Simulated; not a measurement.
C2H4OSi: molecular dynamics (part 1 of 2)

C2H4OSi, SMILES O[SiH]1C=C1, computed with RKS PBE-d3bjatm/def2-SVP.

The geometry comes from this level: PBE0-D4/def2-TZVP. Figures and captions count atoms from 1; the log counts them from 0 in places.

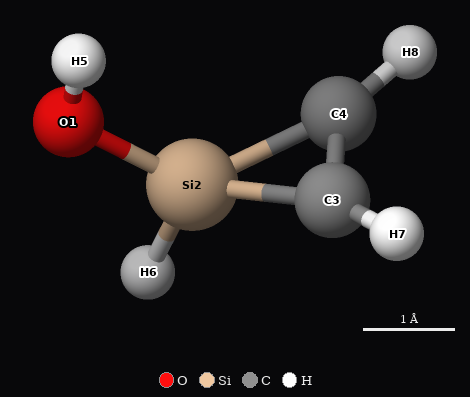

**Figure 1.** The structure as given in the input (ball-and-stick view, seen at a tilt; atoms are numbered from 1 in the order of the input).

### Input file
```yaml
crystal:
  periodic: [false, false, false]
  atoms:
    - {symbol: O, position_ang: [-0.426027, 1.663313, -1.009403]}
    - {symbol: Si, position_ang: [0.263458, 0.703853, 0.127516]}
    - {symbol: C, position_ang: [0.614863, -1.040848, -0.069685]}
    - {symbol: C, position_ang: [-0.433192, -0.824272, 0.748693]}
    - {symbol: H, position_ang: [-1.008007, 1.238317, -1.642186]}
    - {symbol: H, position_ang: [1.082000, 1.626730, 0.931548]}
    - {symbol: H, position_ang: [1.101958, -1.939953, -0.431929]}
    - {symbol: H, position_ang: [-1.102852, -1.484340, 1.289746]}
basis:
  gaussian: {orbitals: def2-SVP}
hamiltonian: {xc: {name: PBE}, dispersion: d3bjatm}
md: {timestep: 0.5 fs, n_steps: 20, ensemble: nvt_nose_hoover, temperature: 500, initial_velocities: maxwell_boltzmann, seed: 191}
```

Hardware: 2 threads of Arm Neoverse V1, 23 GiB of memory available, shared host.

Launched with:
```bash
dft run in.yaml --threads 2 --pin off --events-out ev --progress --plain --max-ram 4352MiB
```

### What the program printed
```
Functional definition: PBE
  name "PBE"
  cite "Perdew, Burke & Ernzerhof, Phys. Rev. Lett. 77, 3865 (1996) doi:10.1103/PhysRevLett.77.3865"
  parent pbe
  parameter kappa = 0.804
  parameter beta = 0.06672455060314922
  exchange = pbe_x(kappa = kappa, mu = beta*pi^2/3)
  correlation = pbe_c(beta = beta)
887 factors; their error is unknown
mean field evaluation 1: about -12036.8246 eV, gradient 7.1e1 eV
mean field evaluation 2: about -12016.1777 eV, gradient 1.2e2 eV
mean field evaluation 4: about -12047.9846 eV, gradient 7.2e0 eV
mean field evaluation 8: about -12048.0472 eV, gradient 1.9e-1 eV
mean field evaluation 16: about -12048.0473 eV, gradient 7.1e-5 eV
mean field -12048.04728614 eV, -442.7575713058 hartree, gradient 7.1e-5 eV, S^2 0.000000; 0 other end points of the search recorded, 0 dependent functions left out
the calculation of the forces begins
reference -12048.04731582 eV, -442.7575723968 hartree; 19, 19 occupied and 61, 61 virtual orbitals, 887 factors
md step     0: t =     0.00 fs  T =   500.0 K  F+E_penalty+E_count = -12048.19694536 eV  E_kin = 0.387780 eV  conserved = -12047.80916537 eV  (28 SCF iters)
these checks for a lower state are left out or cut short: starts, cluster_reference, orbital_swaps, neighbouring_geometries, increment
887 factors; their error is unknown
mean field -12048.05294245 eV, -442.7577791715 hartree, gradient 1.3e-5 eV, S^2 0.000000; 0 other end points of the search recorded, 0 dependent functions left out
[... from here on the field's lines of each further geometry are left out, up to the last ...]
md step     1: t =     0.50 fs  T =   507.2 K  F+E_penalty+E_count = -12048.20239423 eV  E_kin = 0.393384 eV  conserved = -12047.80901049 eV  (31 SCF iters)
md step     2: t =     1.00 fs  T =   474.3 K  F+E_penalty+E_count = -12048.17610031 eV  E_kin = 0.367825 eV  conserved = -12047.80827477 eV  (32 SCF iters)
md step     3: t =     1.50 fs  T =   413.9 K  F+E_penalty+E_count = -12048.12827728 eV  E_kin = 0.320974 eV  conserved = -12047.80730356 eV  (31 SCF iters)
md step     4: t =     2.00 fs  T =   344.3 K  F+E_penalty+E_count = -12048.07342795 eV  E_kin = 0.267057 eV  conserved = -12047.80637508 eV  (32 SCF iters)
md step     5: t =     2.50 fs  T =   283.9 K  F+E_penalty+E_count = -12048.02587390 eV  E_kin = 0.220215 eV  conserved = -12047.80566948 eV  (32 SCF iters)
md step     6: t =     3.00 fs  T =   246.8 K  F+E_penalty+E_count = -12047.99671080 eV  E_kin = 0.191447 eV  conserved = -12047.80528423 eV  (31 SCF iters)
md step     7: t =     3.50 fs  T =   240.9 K  F+E_penalty+E_count = -12047.99207352 eV  E_kin = 0.186849 eV  conserved = -12047.80525819 eV  (31 SCF iters)
md step     8: t =     4.00 fs  T =   266.7 K  F+E_penalty+E_count = -12048.01239150 eV  E_kin = 0.206855 eV  conserved = -12047.80559014 eV  (31 SCF iters)
md step     9: t =     4.50 fs  T =   317.5 K  F+E_penalty+E_count = -12048.05238330 eV  E_kin = 0.246221 eV  conserved = -12047.80624378 eV  (31 SCF iters)
md step    10: t =     5.00 fs  T =   380.0 K  F+E_penalty+E_count = -12048.10172615 eV  E_kin = 0.294710 eV  conserved = -12047.80713535 eV  (32 SCF iters)
md step    11: t =     5.50 fs  T =   436.6 K  F+E_penalty+E_count = -12048.14655949 eV  E_kin = 0.338616 eV  conserved = -12047.80811027 eV  (31 SCF iters)
md step    12: t =     6.00 fs  T =   468.6 K  F+E_penalty+E_count = -12048.17213858 eV  E_kin = 0.363441 eV  conserved = -12047.80892003 eV  (31 SCF iters)
md step    13: t =     6.50 fs  T =   461.5 K  F+E_penalty+E_count = -12048.16689433 eV  E_kin = 0.357944 eV  conserved = -12047.80923132 eV  (31 SCF iters)
md step    14: t =     7.00 fs  T =   411.5 K  F+E_penalty+E_count = -12048.12756302 eV  E_kin = 0.319166 eV  conserved = -12047.80873506 eV  (32 SCF iters)
md step    15: t =     7.50 fs  T =   330.8 K  F+E_penalty+E_count = -12048.06355668 eV  E_kin = 0.256555 eV  conserved = -12047.80738969 eV  (31 SCF iters)
md step    16: t =     8.00 fs  T =   247.1 K  F+E_penalty+E_count = -12047.99689056 eV  E_kin = 0.191633 eV  conserved = -12047.80568883 eV  (32 SCF iters)
md step    17: t =     8.50 fs  T =   193.5 K  F+E_penalty+E_count = -12047.95416528 eV  E_kin = 0.150060 eV  conserved = -12047.80457408 eV  (28 SCF iters)
md step    18: t =     9.00 fs  T =   191.1 K  F+E_penalty+E_count = -12047.95244801 eV  E_kin = 0.148173 eV  conserved = -12047.80478003 eV  (32 SCF iters)
md step    19: t =     9.50 fs  T =   236.0 K  F+E_penalty+E_count = -12047.98862636 eV  E_kin = 0.183026 eV  conserved = -12047.80615167 eV  (32 SCF iters)
the calculation of the forces begins
reference -12047.89376597 eV, -442.7519295437 hartree; 19, 19 occupied and 61, 61 virtual orbitals, 887 factors
887 factors; their error is unknown
mean field evaluation 192: about -12047.8937 eV, gradient 3.0e-4 eV
mean field -12047.89373545 eV, -442.7519284219 hartree, gradient 1.7e-5 eV, S^2 0.000000; 1 other end points of the search recorded, 0 dependent functions left out
the calculation of the forces begins
reference -12047.89376597 eV, -442.7519295437 hartree; 19, 19 occupied and 61, 61 virtual orbitals, 887 factors
md step    20: t =    10.00 fs  T =   302.4 K  F+E_penalty+E_count = -12048.04166379 eV  E_kin = 0.234501 eV  conserved = -12047.80777849 eV  (29 SCF iters)
```

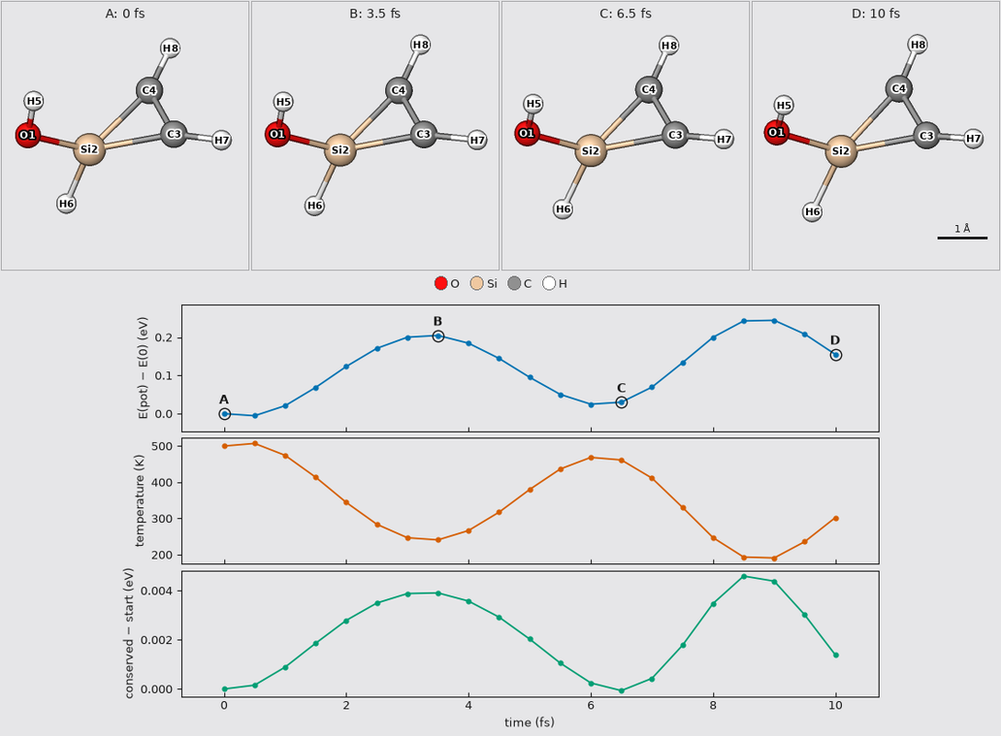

**Figure 2.** Frames of the molecular dynamics (ball-and-stick, seen at a tilt) above the curves, on which the letters mark them. The trajectory kept here has 21 frames over 10 fs. The temperature starts at 500 K, ranges from 191 to 507 K and averages 333 K over the second half. The potential energy ends 0.155 eV above its first value. The conserved quantity stays within 0.0047 eV. After an unweighted best fit of the last frame on the first, the root-mean-square displacement is 0.11 Å, and H6 has moved furthest (0.20 Å).

```
Total energy: -12048.04169431 eV, -442.7573658101 hartree
Atom 0 at    -0.487226     1.680240    -1.004556 Å, force     0.418253    -0.164060     0.121118 eV/Å
Atom 1 at     0.300515     0.697069     0.139134 Å, force    -0.098167     1.289655    -0.767505 eV/Å
Atom 2 at     0.651911    -1.069659    -0.047491 Å, force    -2.032647     1.857844     1.387204 eV/Å
Atom 3 at    -0.482830    -0.816328     0.723494 Å, force     1.872261     0.167963    -0.900495 eV/Å
Atom 4 at    -0.916315     1.268579    -1.776082 Å, force    -0.002944    -0.122486     0.206402 eV/Å
Atom 5 at     1.204122     1.766943     0.751235 Å, force    -0.393963    -0.640269     0.132921 eV/Å
Atom 6 at     1.084211    -1.966862    -0.374287 Å, force     0.940471    -1.775130    -0.738417 eV/Å
Atom 7 at    -1.210037    -1.458920     1.181486 Å, force    -0.703265    -0.613516     0.558771 eV/Å
Dipole moment:    -0.092408    -0.310965    -0.133076 e Å
```

### Trajectory as extended XYZ (Å, eV, eV/Å), 21 frames, from step=0 to step=20
```
8
Properties=species:S:1:pos:R:3:forces:R:3 step=0 time_fs=0.0 energy=-12048.19694 temperature=500.0
O    -0.4260    1.6633   -1.0094   -0.0567   1.0151  -0.3413
Si    0.2635    0.7039    0.1275    0.4069   0.2245   0.4616
C     0.6149   -1.0408   -0.0697    0.4318  -0.2096  -0.3070
C    -0.4332   -0.8243    0.7487   -0.4333  -0.0309   0.3687
H    -1.0080    1.2383   -1.6422   -0.4184  -0.2938  -0.4581
H     1.0820    1.6267    0.9315    0.1719   0.2111   0.1642
H     1.1020   -1.9400   -0.4319    0.3212  -0.5351  -0.2348
H    -1.1029   -1.4843    1.2897   -0.4234  -0.3812   0.3465
8
Properties=species:S:1:pos:R:3:forces:R:3 step=1 time_fs=0.5 energy=-12048.20239 temperature=507.2
O    -0.4287    1.6637   -1.0083   -0.1974   0.8468  -0.4913
Si    0.2653    0.7026    0.1284    0.3008   0.3756   0.2740
C     0.6143   -1.0387   -0.0668    1.0123  -1.0875  -0.7383
C    -0.4333   -0.8221    0.7453   -0.9072  -0.3705   0.7678
H    -1.0061    1.2395   -1.6541   -0.2334  -0.1772  -0.2490
H     1.0838    1.6310    0.9142    0.2404   0.2704   0.2583
H     1.1112   -1.9625   -0.4362   -0.0872   0.2249   0.0646
H    -1.1149   -1.4910    1.2884   -0.1283  -0.0825   0.1139
8
Properties=species:S:1:pos:R:3:forces:R:3 step=2 time_fs=1.0 energy=-12048.17610 temperature=474.3
O    -0.4314    1.6642   -1.0073   -0.3561   0.6617  -0.6723
Si    0.2671    0.7015    0.1292    0.2040   0.5309   0.0967
C     0.6139   -1.0368   -0.0641    1.4961  -1.8235  -1.0953
C    -0.4337   -0.8200    0.7420   -1.3435  -0.6935   1.1299
H    -1.0048    1.2402   -1.6665   -0.0288  -0.0451  -0.0061
H     1.0861    1.6360    0.8975    0.2979   0.3181   0.3393
H     1.1202   -1.9846   -0.4403   -0.4204   0.8534   0.3083
H    -1.1272   -1.4978    1.2874    0.1507   0.1981  -0.1004
8
Properties=species:S:1:pos:R:3:forces:R:3 step=3 time_fs=1.5 energy=-12048.12828 temperature=413.9
O    -0.4342    1.6649   -1.0064   -0.5038   0.4797  -0.8521
Si    0.2689    0.7003    0.1301    0.1204   0.6869  -0.0650
C     0.6138   -1.0353   -0.0615    1.8663  -2.3971  -1.3660
C    -0.4343   -0.8180    0.7390   -1.7097  -0.9770   1.4306
H    -1.0036    1.2409   -1.6790    0.1661   0.0823   0.2378
H     1.0892    1.6416    0.8815    0.3403   0.3494   0.4038
H     1.1282   -2.0046   -0.4436   -0.6721   1.3360   0.4916
H    -1.1391   -1.5042    1.2861    0.3925   0.4398  -0.2808
8
Properties=species:S:1:pos:R:3:forces:R:3 step=4 time_fs=2.0 energy=-12048.07343 temperature=344.3
O    -0.4370    1.6656   -1.0056   -0.6183   0.3168  -1.0028
Si    0.2708    0.6992    0.1310    0.0528   0.8406  -0.2070
C     0.6141   -1.0342   -0.0593    2.1202  -2.8119  -1.5492
C    -0.4352   -0.8162    0.7363   -1.9844  -1.2075   1.6550
H    -1.0019    1.2417   -1.6909    0.3285   0.1891   0.4542
H     1.0931    1.6482    0.8666    0.3645   0.3605   0.4497
H     1.1346   -2.0214   -0.4458   -0.8482   1.6814   0.6191
H    -1.1502   -1.5095    1.2842    0.5849   0.6311  -0.4191
8
Properties=species:S:1:pos:R:3:forces:R:3 step=5 time_fs=2.5 energy=-12048.02587 temperature=283.9
O    -0.4399    1.6663   -1.0050   -0.6850   0.1834  -1.1035
Si    0.2727    0.6982    0.1319    0.0028   0.9885  -0.3268
C     0.6148   -1.0337   -0.0574    2.2616  -3.0801  -1.6487
C    -0.4365   -0.8147    0.7339   -2.1552  -1.3776   1.7956
H    -0.9995    1.2430   -1.7018    0.4437   0.2643   0.6216
H     1.0979    1.6556    0.8527    0.3684   0.3490   0.4762
H     1.1390   -2.0342   -0.4465   -0.9585   1.9058   0.6981
H    -1.1598   -1.5133    1.2812    0.7222   0.7667  -0.5125
8
Properties=species:S:1:pos:R:3:forces:R:3 step=6 time_fs=3.0 energy=-12047.99671 temperature=246.8
O    -0.4430    1.6671   -1.0045   -0.6965   0.0857  -1.1406
Si    0.2745    0.6973    0.1327   -0.0295   1.1272  -0.4238
C     0.6160   -1.0339   -0.0558    2.2960  -3.2139  -1.6695
C    -0.4383   -0.8135    0.7318   -2.2164  -1.4841   1.8501
H    -0.9960    1.2449   -1.7111    0.5039   0.3020   0.7258
H     1.1035    1.6638    0.8400    0.3518   0.3141   0.4838
H     1.1411   -2.0424   -0.4456   -1.0115   2.0238   0.7350
H    -1.1677   -1.5153    1.2771    0.8023   0.8452  -0.5609
```

The run behind this (8 atoms in its input) took 26 s on 2 threads of Arm Neoverse V1. The machine was shared with other jobs. The program was a development build.
